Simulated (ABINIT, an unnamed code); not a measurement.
**Quasiparticle gap of Cu2O (Cuprite) in ABINIT**

Wanted: ground state, empty states, screening and self-energy for Cu2O (Cuprite).

Calculated with ABINIT 10.8.3; LDA and many-body steps on it, plane waves.

The database entry behind the starting cell differs from later determinations by our own check (0.1 to 0.3 % short, probably kX units), so it need not match the best structure at ambient conditions.

### Step 1. The structure

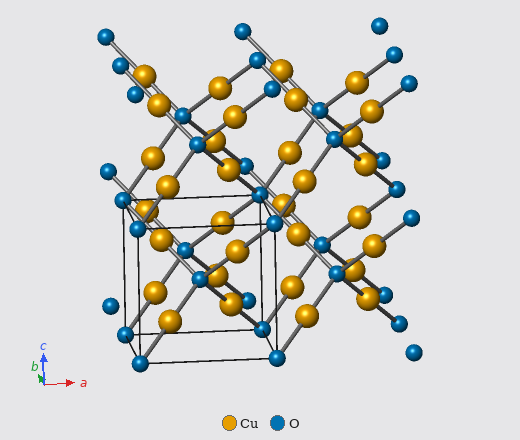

The cell as given, slightly off an axis (copper orange, oxygen blue). 2×2×2 cells are drawn. Bonds to atoms that aren't drawn are left out. Some periodic images of atoms are drawn too.

The cell and positions come from the Crystallography Open Database and are kept as given unless a step says otherwise.

### Step 2. Ground state

This step: ABINIT 10.8.3; DFT, LDA, plane waves, norm-conserving pseudopotentials.

The ground-state density comes first.

Input file run.abi:

```
acell 3*1.0 Angstrom
rprim 
  4.260000000000 0.000000000000 0.000000000000
  0.000000000000 4.260000000000 0.000000000000
  0.000000000000 0.000000000000 4.260000000000
ntypat 2
znucl 29 8
natom 6
typat 1 1 1 1 2 2
xred 
  0.250000000000 0.250000000000 0.250000000000
  0.250000000000 0.750000000000 0.750000000000
  0.750000000000 0.750000000000 0.250000000000
  0.750000000000 0.250000000000 0.750000000000
  0.000000000000 0.000000000000 0.000000000000
  0.500000000000 0.500000000000 0.500000000000
pp_dirpath "pseudos"
pseudos "Cu.upf, O.upf"
ecut 38
ngkpt 6 6 6
nshiftk 1
shiftk 0 0 0
kptopt 1
chksymbreak 0
nband 51
occopt 1
tolvrs 1e-10
nstep 60
prtwf 0
optforces 0
optstress 0
indata_prefix "in"
outdata_prefix "out"
tmpdata_prefix "tmp"
```

On the command line:

```bash
$ OMP_NUM_THREADS=1 mpirun -n 4 abinit run.abi > log
```

Numbers of over 12 decimals in the logs are rounded to 6 here.

What it wrote:

```text
.Version 10.8.3 of ABINIT. v10.8.2 released Aug 2026.

 Symmetries : space group Pn -3 m (#224); Bravais cP (primitive cubic)
================================================================================
 Values of the parameters that define the memory need of the present run
     intxc =       0    ionmov =       0      iscf =       7    lmnmax =       6
     lnmax =       6     mgfft =      48  mpssoang =       3    mqgrid =    3001
     natom =       6  nloc_mem =       1    nspden =       1   nspinor =       1
    nsppol =       1      nsym =      48    n1xccc =    2501    ntypat =       2
    occopt =       1   xclevel =       1
-    mband =          51        mffmem =           1         mkmem =           5
       mpw =        5868          nfft =      110592          nkpt =          20
================================================================================
  Rough estimation (10% accuracy) of disk space for files :
================================================================================

--------------------------------------------------------------------------------
------------- Echo of variables that govern the present computation ------------
--------------------------------------------------------------------------------
 -outvars: echo values of preprocessed input variables --------
            acell      1.8897261259E+00  1.8897261259E+00  1.8897261259E+00 Bohr

      chksymbreak           0
             ecut      3.80000000E+01 Hartree
-          fftalg         312

              ixc       -1012
              kpt      0.00000000E+00  0.00000000E+00  0.00000000E+00
                       1.66666667E-01  0.00000000E+00  0.00000000E+00
                       3.33333333E-01  0.00000000E+00  0.00000000E+00
                       5.00000000E-01  0.00000000E+00  0.00000000E+00
                       1.66666667E-01  1.66666667E-01  0.00000000E+00
                       3.33333333E-01  1.66666667E-01  0.00000000E+00
                       5.00000000E-01  1.66666667E-01  0.00000000E+00
                       3.33333333E-01  3.33333333E-01  0.00000000E+00
                       5.00000000E-01  3.33333333E-01  0.00000000E+00
   [... 9 further rows ...]
                       5.00000000E-01  5.00000000E-01  3.33333333E-01
                       5.00000000E-01  5.00000000E-01  5.00000000E-01
         kptrlatt        6    0    0      0    6    0      0    0    6
          kptrlen      4.83013998E+01
P           mkmem           5
            natom           6
            nband          51
            ngfft          48      48      48
             nkpt          20
            nstep          60
             nsym          48
           ntypat           2
              occ      2.000000  2.000000  2.000000  2.000000  2.000000  2.000000
                       2.000000  2.000000  2.000000  2.000000  2.000000  2.000000
                       2.000000  2.000000  2.000000  2.000000  2.000000  2.000000
                       2.000000  2.000000  2.000000  2.000000  2.000000  2.000000
                       2.000000  2.000000  2.000000  2.000000  2.000000  2.000000
                       2.000000  2.000000  2.000000  2.000000  2.000000  2.000000
                       2.000000  2.000000  2.000000  2.000000  2.000000  2.000000
                       2.000000  2.000000  0.000000  0.000000  0.000000  0.000000
[...]
optforces           0
        optstress           0
            prtwf           0
            rprim      4.2600000000E+00  0.0000000000E+00  0.0000000000E+00
[...]
spgroup         224

           tolvrs      1.00000000E-10

             xred      2.5000000000E-01  2.5000000000E-01  2.5000000000E-01
[...]
znucl       29.00000    8.00000

================================================================================

 chkinp: Checking input parameters for consistency.

================================================================================
== DATASET  1 ==================================================================
-   mpi_nproc: 4, omp_nthreads: 1 (-1 if OMP is not activated)

--- !DatasetInfo
iteration_state: {dtset: 1, }
dimensions: {natom: 6, nkpt: 20, mband: 51, nsppol: 1, nspinor: 1, nspden: 1, mpw: 5868, }
cutoff_energies: {ecut:  38.0, pawecutdg:  -1.0, }
electrons: {nelect:   8.80000000E+01, charge:   0.00000000E+00, occopt:   1.00000000E+00, tsmear:   1.00000000E-02, }

 Real(R)+Recip(G) space primitive vectors, cartesian coordinates (Bohr,Bohr^-1):
 R(1)=  8.0502333  0.0000000  0.0000000  G(1)=  0.1242200  0.0000000  0.0000000
 R(2)=  0.0000000  8.0502333  0.0000000  G(2)=  0.0000000  0.1242200  0.0000000
 R(3)=  0.0000000  0.0000000  8.0502333  G(3)=  0.0000000  0.0000000  0.1242200
 Unit cell volume ucvol=  5.2170548E+02 bohr^3
 Angles (23,13,12)=  9.00000000E+01  9.00000000E+01  9.00000000E+01 degrees

 getcut: wavevector=  0.0000  0.0000  0.0000  ngfft=  48  48  48
         ecut(hartree)=     38.000   => boxcut(ratio)=   2.14870

--- Pseudopotential description ------------------------------------------------
- Cu Generated using ONCVPSP code by D. R. Hamann
- 29.00000  19.00000  180309                  znucl, zion, pspdat
12 -1012 2 -1 1456                            pspcod,pspxc,lmax,lloc,mmax
     nproj     2     2     2
  pspatm : epsatm=   21.75811831
         --- l  ekb(1:nproj) -->
[...]
pspatm: atomic psp has been read  and splines computed

- O Generated using ONCVPSP code by D. R. Hamann
-  8.00000   6.00000  201201                  znucl, zion, pspdat
12 -1012 2 -1 926                             pspcod,pspxc,lmax,lloc,mmax
     nproj     2     2     1
  pspatm : epsatm=    6.27558587
         --- l  ekb(1:nproj) -->
[...]
2   -1.033686
 pspatm: atomic psp has been read  and splines computed

   8.76336076E+03                                ecore*ucvol(ha*bohr**3)
--------------------------------------------------------------------------------

_setup2: Arith. and geom. avg. npw (full set) are    5836.662    5836.634

================================================================================

--- !BeginCycle
iteration_state: {dtset: 1, }
solver: {iscf: 7, nstep: 60, nline: 4, wfoptalg: 0, }
tolerances: {tolvrs: 1.00E-10, }

     iter   Etot(hartree)      deltaE(h)  residm     vres2
 ETOT  1  -784.14639239281    -7.841E+02 3.259E-01 9.861E+03
 ETOT  2  -782.04299553574     2.103E+00 1.081E-01 2.921E+04
 ETOT  3  -789.81739263727    -7.774E+00 1.300E-01 2.800E+03
 ETOT  4  -790.23134401585    -4.140E-01 4.800E-02 1.651E+03
 ETOT  5  -790.53440186228    -3.031E-01 3.593E-03 6.741E+02
 ETOT  6  -790.73964943487    -2.052E-01 1.744E-03 7.631E+01
 ETOT  7  -790.76195114226    -2.230E-02 7.934E-04 1.218E+01
 ETOT  8  -790.76639522839    -4.444E-03 5.165E-04 2.396E-01
 ETOT  9  -790.76648162721    -8.640E-05 6.415E-04 1.507E-02
 ETOT 10  -790.76648638623    -4.759E-06 3.068E-04 1.041E-03
 ETOT 11  -790.76648674000    -3.538E-07 4.627E-04 3.888E-05
 ETOT 12  -790.76648675207    -1.207E-08 3.666E-04 5.637E-06
 ETOT 13  -790.76648675405    -1.977E-09 4.995E-04 9.629E-08
 ETOT 14  -790.76648675411    -6.116E-11 2.879E-04 7.185E-11

 At SCF step   14       vres2   =  7.18E-11 < tolvrs=  1.00E-10 =>converged.

--- !ResultsGS
iteration_state: {dtset: 1, }
comment   : Summary of ground state results
lattice_vectors:
- [  8.0502333,   0.0000000,   0.0000000, ]
- [  0.0000000,   8.0502333,   0.0000000, ]
- [  0.0000000,   0.0000000,   8.0502333, ]
lattice_lengths: [   8.05023,    8.05023,    8.05023, ]
lattice_angles: [ 90.000,  90.000,  90.000, ] # degrees, (23, 13, 12)
lattice_volume:   5.2170548E+02
convergence: {deltae: -6.116E-11, res2:  7.185E-11, residm:  2.879E-04, diffor:  0.000E+00, }
etotal    :  -7.90766487E+02
entropy   :   0.00000000E+00
fermie    :   2.10374733E-01
cartesian_stress_tensor: null
pressure_GPa: null
xred      :
- [  2.5000E-01,   2.5000E-01,   2.5000E-01, Cu]
- [  2.5000E-01,   7.5000E-01,   7.5000E-01, Cu]
- [  7.5000E-01,   7.5000E-01,   2.5000E-01, Cu]
- [  7.5000E-01,   2.5000E-01,   7.5000E-01, Cu]
- [  0.0000E+00,   0.0000E+00,   0.0000E+00,  O]
- [  5.0000E-01,   5.0000E-01,   5.0000E-01,  O]
cartesian_forces: null
force_length_stats: {min: null, max: null, mean: null, }

 Integrated electronic density in atomic spheres:
 ------------------------------------------------
 Atom  Sphere_radius  Integrated_density
[...]
================================================================================

 ----iterations are completed or convergence reached----

 Mean square residual over all n,k,spin=   57.627E-08; max=  28.793E-05
 reduced coordinates (array xred) for    6 atoms
[...]
0.750000000000      0.750000000000      0.250000000000
       0.750000000000      0.250000000000      0.750000000000
       0.000000000000      0.000000000000      0.000000000000
       0.500000000000      0.500000000000      0.500000000000
 rms dE/dt=  0.0000E+00; max dE/dt=  0.0000E+00; dE/dt below (all hartree)
    1       0.000000000000      0.000000000000      0.000000000000
    2       0.000000000000      0.000000000000      0.000000000000
    3       0.000000000000      0.000000000000      0.000000000000
    4       0.000000000000      0.000000000000      0.000000000000
    5       0.000000000000      0.000000000000      0.000000000000
    6       0.000000000000      0.000000000000      0.000000000000

 cartesian coordinates (angstrom) at end:
    1      1.065000     1.065000     1.065000
    2      1.065000     3.195000     3.195000
    3      3.195000     3.195000     1.065000
    4      3.195000     1.065000     3.195000
    5      0.000000     0.000000     0.000000
    6      2.130000     2.130000     2.130000
 length scales=  1.889726125908  1.889726125908  1.889726125908 bohr
              =  1.000000000000  1.000000000000  1.000000000000 angstroms
 prteigrs : about to open file out_EIG
 Fermi (or HOMO) energy (hartree) =   0.21037   Average Vxc (hartree)=  -0.43992
 Eigenvalues (hartree) for nkpt=  20  k points:
 kpt#   1, nband= 51, wtk=  0.00463, kpt=  0.0000  0.0000  0.0000 (reduced coord)
  -3.87814   -3.87807   -3.87807   -3.87807   -2.33609   -2.33557   -2.33557   -2.33557
  -2.32558   -2.32558   -2.32526   -2.32526   -2.32526   -2.32522   -2.32522   -2.32522
  -0.52083   -0.49142   -0.06064   -0.06064   -0.06064    0.02981    0.03038    0.03038
   0.03038    0.10086    0.10086    0.10394    0.10394    0.10394    0.13859    0.13859
   0.14242    0.14242    0.14242    0.14741    0.14741    0.14741    0.15692    0.15692
   0.15692    0.21037    0.21037    0.21037    0.22904    0.25425    0.25425    0.49766
   0.49766    0.49766    0.54945
 prteigrs : prtvol=0 or 1, do not print more k-points.

--- !EnergyTerms
iteration_state     : {dtset: 1, }
comment             : Components of total free energy in Hartree
kinetic             :  3.70169259122560E+02
hartree             :  2.78384557551783E+02
xc                  : -1.00265602295493E+02
Ewald energy        : -4.50188719933663E+02
psp_core            :  1.67975248079949E+01
local_psp           : -7.65600981421482E+02
non_local_psp       : -1.40062524585810E+02
total_energy        : -7.90766486754111E+02
total_energy_eV     : -2.15178523014435E+04
band_energy         : -8.36920229373787E+01

== END DATASET(S) ==============================================================
================================================================================

 -outvars: echo values of variables after computation  --------
           etotal     -7.9076648675E+02
            nband          51
             nkpt          20
          spgroup         224
 [... the other variables as echoed above ...]

 Calculation completed.
```

The job ended after 72 s (4 MPI ranks of Arm Neoverse V2, shared host; peak memory 0.42 GiB; 4.8 min of CPU time).

Numbers from this step:

```
total energy               : -21517.8523 eV
gap                        : 0.5080 eV
k of the valence top       : 0, 0, 0
k of the conduction bottom : 0, 0, 0
least direct gap           : 0.5080 eV
```

The gap is direct, at Γ.

(Part 1 of 3 ends here.)

[Paths, hosts, dates, memory and timing lines, banners, echoed tables and standing remarks are left out of the program output.]

[Logs are printed without paths, hosts, clocks, repeated set-up lines and the standing remarks that a program may print on its own settings, such as how far it seeks lower states.]

[Runs of the session that timed out or met a known fault of the program may be left out.]

[Hosts, paths, dates, database ids (printed as entryN), source tags and the programs' standing remarks are cut or masked in the printed files.]

[G0W0 gaps are taken among the corrected bands and points alone; a level outside them can change the order at an edge.]

[Where the unnamed code stands beside ABINIT at settings called matched, ABINIT's density can come from a denser mesh and the files from another edition; pairs whose starting gaps differed by over 0.03 eV were left out, so agreement reads better than it is.]
